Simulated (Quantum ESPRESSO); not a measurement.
**SnS2 (Berndtite-2T): functionals and potentials for phonons**

How much do the vibrations of SnS2 (Berndtite-2T) move from one level of theory to another?

Main program and level: Quantum ESPRESSO 7.5; DFT LDA, scalar-relativistic, plane waves, PseudoDojo norm-conserving pseudopotentials.

The experiments to compare with:

“Stress-Tuned Optical Transitions in Layered 1T-MX2 (M=Hf, Zr, Sn; X=S, Se) Crystals” (2022, pmc:9565717) quotes from earlier work for SnS2, 1T layered (bulk crystal): lattice constant a (a, quoted experimental value) 3.65 Å [Literature value; measurement temperature not stated.]; lattice constant c (c, quoted experimental value) 5.9 Å [Literature value; measurement temperature not stated.].

“Low-Frequency Raman Spectroscopy of Few-Layer 2H-SnS2” (2018, arxiv:1807.02214) quotes from earlier work for SnS2, 2H-SnS2 (trigonal, CdI2 type) (bulk 2H-SnS2 from literature): Raman mode (Eg, bulk) 205.5 cm⁻¹ [literature value quoted in the introduction]; Raman mode (A1g, bulk) 315 cm⁻¹ [literature value quoted in the introduction].

The database entry behind the starting cell differs from later determinations by our own check (c about 0.5 % short), so it need not match the best structure at ambient conditions.

## (1) Starting point

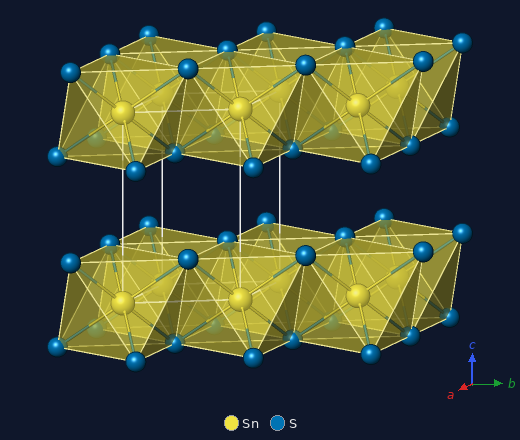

The starting structure, seen slightly off an axis (tin yellow, sulfur blue). 1×2×1 cells are drawn. Some periodic images of atoms are drawn too.

Coordinates:

```
CELL_PARAMETERS angstrom
3.63900 0.00000 0.00000
-1.81950 3.15147 0.00000
0.00000 0.00000 5.86800
ATOMIC_POSITIONS crystal
Sn 0.00000 0.00000 0.00000
S 0.33333 0.66667 0.25000
S 0.66667 0.33333 0.75000
```

## (2) A probe with smearing

Before anything dear is run, a loose run with smearing shows whether this is a metal and how far the cell is from rest.

Contents of probe.in:

```
&CONTROL
  calculation = 'scf'
  prefix      = 'x'
  outdir      = './tmp'
  pseudo_dir  = './pseudo'
  tprnfor     = .true.
  tstress     = .true.
  verbosity   = 'high'
/
&SYSTEM
  ibrav       = 4
  celldm(1)   = 6.87671337
  celldm(3)   = 1.61253092
  nat         = 3
  ntyp        = 2
  ecutwfc     = 72.0
  occupations = 'smearing'
  smearing    = 'gaussian'
  degauss     = 0.01
/
&ELECTRONS
  conv_thr         = 1.0d-07
  mixing_beta      = 0.7
  electron_maxstep = 100
/
ATOMIC_SPECIES
 Sn    118.7100  Sn.upf
 S      32.0600  S.upf
ATOMIC_POSITIONS crystal
 Sn     0.000000000   0.000000000   0.000000000
 S      0.333333330   0.666666670   0.250000000
 S      0.666666670   0.333333330   0.750000000
K_POINTS automatic
 6 6 4 0 0 0
```

Started as:

```bash
OMP_NUM_THREADS=1 mpirun -n 4 pw.x -nk 4 -in probe.in > probe.out
```

The log of the run:

```text
[banners, grids, parts of the stress and lines that vanish by symmetry left out]
Program PWSCF v.7.5
     bravais-lattice index     =            4
     lattice parameter (alat)  =       6.8767  a.u.
[...]
kinetic-energy cutoff     =      72.0000  Ry
     charge density cutoff     =     288.0000  Ry
     scf convergence threshold =      1.0E-07
[...]
Exchange-correlation= SLA  PW   NOGX NOGC
                           (   1   4   0   0   0   0   0)
[...]
12 Sym. Ops., with inversion, found
[...]
(     0          1          0      )
                  (     0          0          1      )
[...]
(  0.0000000  1.0000000  0.0000000 )
                  (  0.0000000  0.0000000  1.0000000 )
[...]
(    -1         -1          0      )
                  (     0          0         -1      )
[...]
(    -1          0          0      )
                  (     0          0          1      )
[...]
( -0.8660254 -0.5000000  0.0000000 )
                  (  0.0000000  0.0000000  1.0000000 )
[...]
number of k points=    24  Gaussian smearing, width (Ry)=  0.0100
[...]
End of self-consistent calculation
[...]
the Fermi energy is     7.2171 ev
!    total energy              =    -201.47732206 Ry
[...]
convergence has been achieved in   7 iterations
[...]
atom    1 type  1   force =     0.00000000   -0.00000000    0.00000000
     atom    2 type  2   force =    -0.00000000   -0.00000000    0.00062298
     atom    3 type  2   force =    -0.00000000   -0.00000000   -0.00062298
[...]
Total force =     0.000881     Total SCF correction =     0.000359
[...]
total   stress  (Ry/bohr**3)                   (kbar)     P=       -5.15
[...]
XML data file, charge density, pseudopotentials, collected wavefunctions

   JOB DONE.
```

The job ended after 6.4 s (4 MPI ranks of Arm Neoverse V2, shared host; 25 s of CPU time).

Read from the output:

```yaml
volume_per_atom: 22.43 Å³
pressure: -0.5153 GPa
gap_on_the_k_mesh: 1.265 eV
```

A gap of 1.3 eV opens on this mesh, so the crystal is taken as an insulator; the start stands at -0.52 GPa.

## (3) Relaxing the cell and atoms

The relaxation runs at a cutoff a fifth above that of the response, since stress converges more slowly with the basis than frequencies do. Forces and stress are brought to rest with tight thresholds.

Contents of relax.in:

```
&CONTROL
  calculation   = 'vc-relax'
  prefix        = 'x'
  outdir        = './tmp'
  pseudo_dir    = './pseudo'
  tprnfor       = .true.
  tstress       = .true.
  forc_conv_thr = 2.0d-05
  etot_conv_thr = 1.0d-07
  nstep         = 40
/
&SYSTEM
  ibrav       = 4
  celldm(1)   = 6.87671337
  celldm(3)   = 1.61253092
  nat         = 3
  ntyp        = 2
  ecutwfc     = 86
  occupations = 'fixed'
  nbnd        = 15
/
&ELECTRONS
  conv_thr         = 1.0d-11
  mixing_beta      = 0.7
  electron_maxstep = 100
/
&IONS
/
&CELL
  press_conv_thr = 0.2
/
ATOMIC_SPECIES
 Sn    118.7100  Sn.upf
 S      32.0600  S.upf
ATOMIC_POSITIONS crystal
 Sn     0.000000000   0.000000000   0.000000000
 S      0.333333330   0.666666670   0.250000000
 S      0.666666670   0.333333330   0.750000000
K_POINTS automatic
 9 9 4 0 0 0
```

Started as:

```bash
OMP_NUM_THREADS=1 mpirun -n 4 pw.x -nk 4 -in relax.in > relax.out
```

The log of the run:

```text
[banners, grids, parts of the stress and lines that vanish by symmetry left out]
[banner, memory and clock lines left out]
Program PWSCF v.7.5

[...]
kinetic-energy cutoff     =      86.0000  Ry
     charge density cutoff     =     344.0000  Ry
     scf convergence threshold =      1.0E-11
[...]
energy convergence thresh.=      1.0E-07
     force convergence thresh. =      2.0E-05
     press convergence thresh. =      2.0E-01
     Exchange-correlation= SLA  PW   NOGX NOGC
                           (   1   4   0   0   0   0   0)
[...]
12 Sym. Ops., with inversion, found
[...]
number of k points=    43
[...]
End of self-consistent calculation
[...]
highest occupied, lowest unoccupied level (ev):     6.5872    7.8282
!    total energy              =    -201.47785174 Ry
[...]
convergence has been achieved in  11 iterations
[...]
atom    1 type  1   force =     0.00000000   -0.00000000    0.00000000
     atom    2 type  2   force =     0.00000000    0.00000000    0.00089500
     atom    3 type  2   force =     0.00000000    0.00000000   -0.00089500
     Total force =     0.001266     Total SCF correction =     0.000005
[...]
total   stress  (Ry/bohr**3)                   (kbar)     P=       -5.58
[...]
number of bfgs steps    =   0
[...]
CELL_PARAMETERS (alat=  6.87671337)
[...]
ATOMIC_POSITIONS (crystal)
Sn               0.0000000000       -0.0000000000       -0.0000000000
S                0.3333333300        0.6666666700        0.2500807108
S                0.6666666700        0.3333333300        0.7499192892
[...]
New effective cutoffs (rho, wfc):  344.58   86.17
[...]
End of self-consistent calculation
[...]
highest occupied, lowest unoccupied level (ev):     6.6268    7.8714
!    total energy              =    -201.47789393 Ry
[...]
convergence has been achieved in   6 iterations
[...]
atom    1 type  1   force =     0.00000000    0.00000000    0.00000000
     atom    2 type  2   force =    -0.00000000   -0.00000000    0.00179022
     atom    3 type  2   force =     0.00000000    0.00000000   -0.00179022
     Total force =     0.002532     Total SCF correction =     0.000001
[...]
total   stress  (Ry/bohr**3)                   (kbar)     P=       -3.44
[...]
number of bfgs steps    =   1
[...]
CELL_PARAMETERS (alat=  6.87671337)
[...]
ATOMIC_POSITIONS (crystal)
Sn               0.0000000000       -0.0000000000       -0.0000000000
[...]
New effective cutoffs (rho, wfc):  345.41   86.43
[...]
End of self-consistent calculation
[...]
highest occupied, lowest unoccupied level (ev):     6.6825    7.9298
!    total energy              =    -201.47793658 Ry
[...]
convergence has been achieved in   6 iterations
[...]
atom    1 type  1   force =     0.00000000   -0.00000000   -0.00000000
     atom    2 type  2   force =    -0.00000000   -0.00000000    0.00259215
     atom    3 type  2   force =     0.00000000    0.00000000   -0.00259215
     Total force =     0.003666     Total SCF correction =     0.000003
[...]
total   stress  (Ry/bohr**3)                   (kbar)     P=       -0.98
[...]
number of bfgs steps    =   2
[...]
CELL_PARAMETERS (alat=  6.87671337)
[...]
ATOMIC_POSITIONS (crystal)
[...]
total   stress  (Ry/bohr**3)                   (kbar)     P=       -0.69
[...]
number of bfgs steps    =   8
[...]
highest occupied, lowest unoccupied level (ev):     7.2121    8.2789
!    total energy              =    -201.47826008 Ry
[...]
convergence has been achieved in   8 iterations
[...]
Total force =     0.002046     Total SCF correction =     0.000004
[...]
total   stress  (Ry/bohr**3)                   (kbar)     P=       -1.43
[...]
number of bfgs steps    =   9
[...]
highest occupied, lowest unoccupied level (ev):     7.2270    8.2845
!    total energy              =    -201.47826856 Ry
[...]
convergence has been achieved in   7 iterations
[...]
Total force =     0.000796     Total SCF correction =     0.000003
[...]
total   stress  (Ry/bohr**3)                   (kbar)     P=       -0.88
[...]
number of bfgs steps    =  10
[...]
New effective cutoffs (rho, wfc):  364.41   91.39
[...]
highest occupied, lowest unoccupied level (ev):     7.2329    8.2913
!    total energy              =    -201.47827011 Ry
[...]
convergence has been achieved in   6 iterations
[...]
atom    2 type  2   force =    -0.00000000   -0.00000000   -0.00006625
     atom    3 type  2   force =     0.00000000    0.00000000    0.00006625
     Total force =     0.000094     Total SCF correction =     0.000001
[...]
total   stress  (Ry/bohr**3)                   (kbar)     P=       -0.21
[...]
number of bfgs steps    =  11
[...]
CELL_PARAMETERS (alat=  6.87671337)
[...]
ATOMIC_POSITIONS (crystal)
[...]
New effective cutoffs (rho, wfc):  364.38   91.38
[...]
End of self-consistent calculation
[...]
highest occupied, lowest unoccupied level (ev):     7.2344    8.2939
!    total energy              =    -201.47827020 Ry
[...]
convergence has been achieved in   6 iterations
[...]
atom    1 type  1   force =     0.00000000    0.00000000    0.00000000
     atom    2 type  2   force =    -0.00000000   -0.00000000    0.00000441
     atom    3 type  2   force =     0.00000000    0.00000000   -0.00000441
     Total force =     0.000006     Total SCF correction =     0.000001
[...]
total   stress  (Ry/bohr**3)                   (kbar)     P=       -0.02
[...]
bfgs converged in  13 scf cycles and  12 bfgs steps
[...]
End of BFGS Geometry Optimization
     Final enthalpy           =    -201.4782701955 Ry
     File ./tmp/x.bfgs deleted, as requested
[...]
CELL_PARAMETERS (alat=  6.87671337)
[...]
ATOMIC_POSITIONS (crystal)
[...]
S                0.3333333300        0.6666666700        0.2580678349
S                0.6666666700        0.3333333300        0.7419321651
[...]
Final scf calculation at the relaxed structure.
[...]
kinetic-energy cutoff     =      86.0000  Ry
     charge density cutoff     =     344.0000  Ry
     scf convergence threshold =      3.3E-13
[...]
press convergence thresh. =      2.0E-01
     Exchange-correlation= SLA  PW   NOGX NOGC
                           (   1   4   0   0   0   0   0)
[...]
12 Sym. Ops., with inversion, found
[...]
number of k points=    43
[...]
End of self-consistent calculation
[...]
highest occupied, lowest unoccupied level (ev):     7.2344    8.2939
!    total energy              =    -201.47826842 Ry
[...]
convergence has been achieved in  13 iterations
[...]
atom    1 type  1   force =     0.00000000   -0.00000000   -0.00000000
     atom    2 type  2   force =     0.00000000   -0.00000000    0.00000450
     atom    3 type  2   force =    -0.00000000   -0.00000000   -0.00000450
     Total force =     0.000006     Total SCF correction =     0.000001
[...]
total   stress  (Ry/bohr**3)                   (kbar)     P=       -0.03
[...]
XML data file, charge density, pseudopotentials, collected wavefunctions
```

It took 3.5 min on 4 MPI ranks.

Step by step:

| step | energy less that of the first step (eV) | largest force (eV/Å) | pressure (GPa) | volume (Å³) |
| --- | --- | --- | --- | --- |
| 1 | 0.0000 | 0.0230 | -0.56 | 67.30 |
| 2 | -0.0006 | 0.0460 | -0.34 | 67.10 |
| 3 | -0.0012 | 0.0666 | -0.10 | 66.84 |
| 4 | -0.0017 | 0.0783 | 0.15 | 66.49 |
| 5 | -0.0024 | 0.0716 | 0.33 | 66.12 |
| 6 | -0.0030 | 0.0488 | 0.37 | 65.81 |
| 7 | -0.0039 | 0.0067 | 0.29 | 65.47 |
| 8 | -0.0047 | 0.0381 | 0.09 | 65.20 |
| 9 | -0.0052 | 0.0507 | -0.07 | 65.14 |
| 10 | -0.0056 | 0.0372 | -0.14 | 65.13 |
| 11 | -0.0057 | 0.0145 | -0.09 | 65.11 |
| 12 | -0.0057 | 0.0017 | -0.02 | 65.09 |
| 13 | -0.0057 | 0.0001 | 0.00 | 65.08 |
| 14 | -0.0057 | 0.0001 | 0.00 | 65.08 |

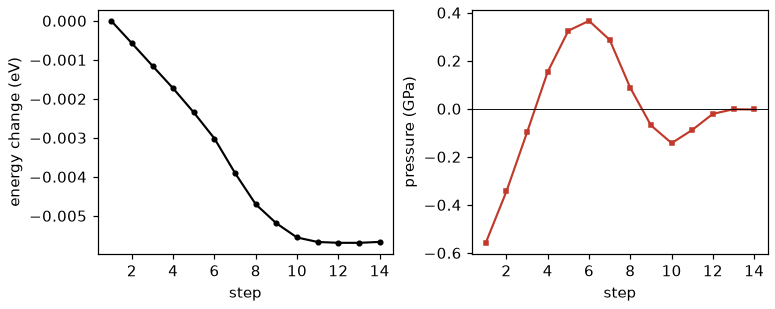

Energy and pressure along the relaxation.

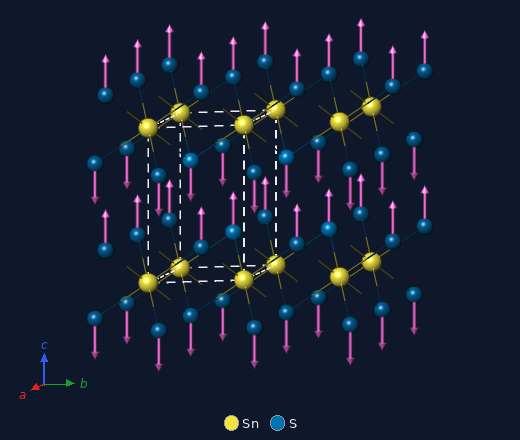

Displacements in the relaxation, exaggerated, measured against the changing cell; the longest in the cell stands for 0.05 Å. 1×2×1 cells are drawn. Some periodic images of atoms are drawn too.

| conventional cell, symmetrised | before | after | change |
| --- | --- | --- | --- |
| a (Å) | 3.639 | 3.635 | -0.1 % |
| b (Å) | 3.639 | 3.635 | -0.1 % |
| c (Å) | 5.868 | 5.688 | -3.1 % |
| volume (Å³/atom) | 22.43 | 21.69 | -3.3 % |

The atoms that moved most (Å, as changes of fractional coordinates times the final cell):

| atom | dx | dy | dz | length |
| --- | --- | --- | --- | --- |
| S2 | 0.000 | 0.000 | 0.046 | 0.046 |
| S3 | 0.000 | 0.000 | -0.046 | 0.046 |

Final coordinates:

```cif
data_structure
_symmetry_space_group_name_H-M 'P 1'
_symmetry_Int_Tables_number 1
_cell_length_a 3.6347
_cell_length_b 3.6347
_cell_length_c 5.6881
_cell_angle_alpha 90.000
_cell_angle_beta 90.000
_cell_angle_gamma 120.000
_cell_volume 65.08
loop_
_atom_site_label
_atom_site_type_symbol
_atom_site_fract_x
_atom_site_fract_y
_atom_site_fract_z
_atom_site_occupancy
Sn1 Sn 0.00000 0.00000 0.00000 1
S2 S 0.33333 0.66667 0.25807 1
S3 S 0.66667 0.33333 0.74193 1
```

The last row of the table of steps is pw.x's closing run on a basis chosen anew for the final cell, so its energy can jump.

Numbers from this step:

- volume per atom: 21.69 Å³
- pressure: -0.003000 GPa
- gap on the k-mesh: 1.060 eV

The volume changes by -3.3 % from the cell with which this run began.

## (4) Ground state

The response is built on this ground state, so it is converged far tighter than an energy would need. With a gap, occupations are fixed, which also allows the response to an electric field.

Contents of scf.in:

```
&CONTROL
  calculation = 'scf'
  prefix      = 'x'
  outdir      = './tmp'
  pseudo_dir  = './pseudo'
  tprnfor     = .true.
  tstress     = .true.
/
&SYSTEM
  ibrav       = 4
  celldm(1)   = 6.86868179
  celldm(3)   = 1.5649356
  nat         = 3
  ntyp        = 2
  ecutwfc     = 72.0
  occupations = 'fixed'
  nbnd        = 15
/
&ELECTRONS
  conv_thr         = 1.0d-12
  mixing_beta      = 0.7
  electron_maxstep = 100
/
ATOMIC_SPECIES
 Sn    118.7100  Sn.upf
 S      32.0600  S.upf
ATOMIC_POSITIONS crystal
 Sn     0.000000000   0.000000000   0.000000000
 S      0.333333333   0.666666667   0.258067835
 S      0.666666667   0.333333333   0.741932165
K_POINTS automatic
 9 9 4 0 0 0
```

Started as:

```bash
OMP_NUM_THREADS=1 mpirun -n 4 pw.x -nk 4 -in scf.in > scf.out
```

The log of the run:

```text
[banners, grids, parts of the stress and lines that vanish by symmetry left out]
[banner, memory and clock lines left out]
Program PWSCF v.7.5

[...]
kinetic-energy cutoff     =      72.0000  Ry
     charge density cutoff     =     288.0000  Ry
     scf convergence threshold =      1.0E-12
[...]
Exchange-correlation= SLA  PW   NOGX NOGC
                           (   1   4   0   0   0   0   0)
[...]
12 Sym. Ops., with inversion, found
[...]
number of k points=    43
[...]
End of self-consistent calculation
[...]
highest occupied, lowest unoccupied level (ev):     7.2344    8.2939
!    total energy              =    -201.47824255 Ry
[...]
convergence has been achieved in  13 iterations
[...]
atom    1 type  1   force =     0.00000000   -0.00000000    0.00000000
     atom    2 type  2   force =     0.00000000    0.00000000    0.00000393
     atom    3 type  2   force =     0.00000000    0.00000000   -0.00000393
     Total force =     0.000006     Total SCF correction =     0.000000
[...]
total   stress  (Ry/bohr**3)                   (kbar)     P=       -0.09
[...]
XML data file, charge density, pseudopotentials, collected wavefunctions
```

Wall time 15 s (4 MPI ranks); 58 s of CPU time.

Numbers from this step:

```yaml
pressure: -0.008333 GPa
```

The cell stands at -0.0083 GPa, close enough for phonons.

(Continued in part 2 of 6.)

[Host names and launcher messages were left out of these logs when they were recorded.]

[Logs are printed without paths, hosts, clocks, repeated set-up lines and the standing remarks that a program may print on its own settings, such as how far it seeks lower states.]

[Hosts, paths, dates, database ids (printed as entryN), source tags and the programs' standing remarks are cut or masked in the printed files.]
